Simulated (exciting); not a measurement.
# The Cl K absorption edge of InCl from the Bethe–Salpeter equation

InCl (space group Cmcm, No. 63), a = 4.327 Å, b = 12.215 Å and c = 4.434 Å. The absorbing Cl atom has five In at 2.82 to 3.16 Å as nearest neighbours. The all-electron program exciting solved the Bethe–Salpeter equation for the Cl K edge on LDA bands, with 40 empty bands on 3 × 3 × 3 k-points and a Lorentzian half width of 0.45 eV. The curves differ in how much of the interaction between the excited electron and the core hole they keep.

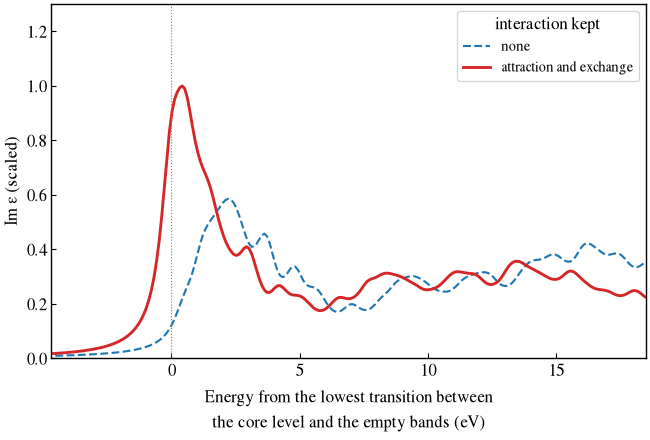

In the range drawn the curve without any interaction is highest at 2.2 eV, the one with the full interaction at 0.4 eV. Of the absorption drawn, the part below 3 eV rises from 23 to 38 %: the attraction between the electron and the hole moves weight down. The first bright line lies 0.1 eV below the plot's zero, too little on such a mesh to tell whether the core hole binds the electron. On 27 k-points such energies aren't converged. With 27 k-points the small features at higher energy aren't all real. The structure is taken as given: this run doesn't tell whether it is the form that the compound takes at room conditions.

Unless a measurement is named, the values are calculated.

Wall times in the study that this comes from, which may hold more runs than are used here (exciting, LDA, LAPW, InCl, 4 atoms, k-mesh 3×3×3), on shared hosts:

| run | empty bands | hardware | runs | wall time |
| --- | --- | --- | --- | --- |
| SCF | – | 2 MPI ranks of Arm Neoverse V1 | 2 | 39 to 40 s each |
| core-level BSE | 40 | 2 MPI ranks of Arm Neoverse V1 | 1 | 23 min |
| independent-particle core spectrum, from stored matrix elements | 40 | 2 threads of Arm Neoverse V1 | 1 | 3 s |

Each time is that of one step. Some steps read the files of earlier runs, which need not all be listed here.
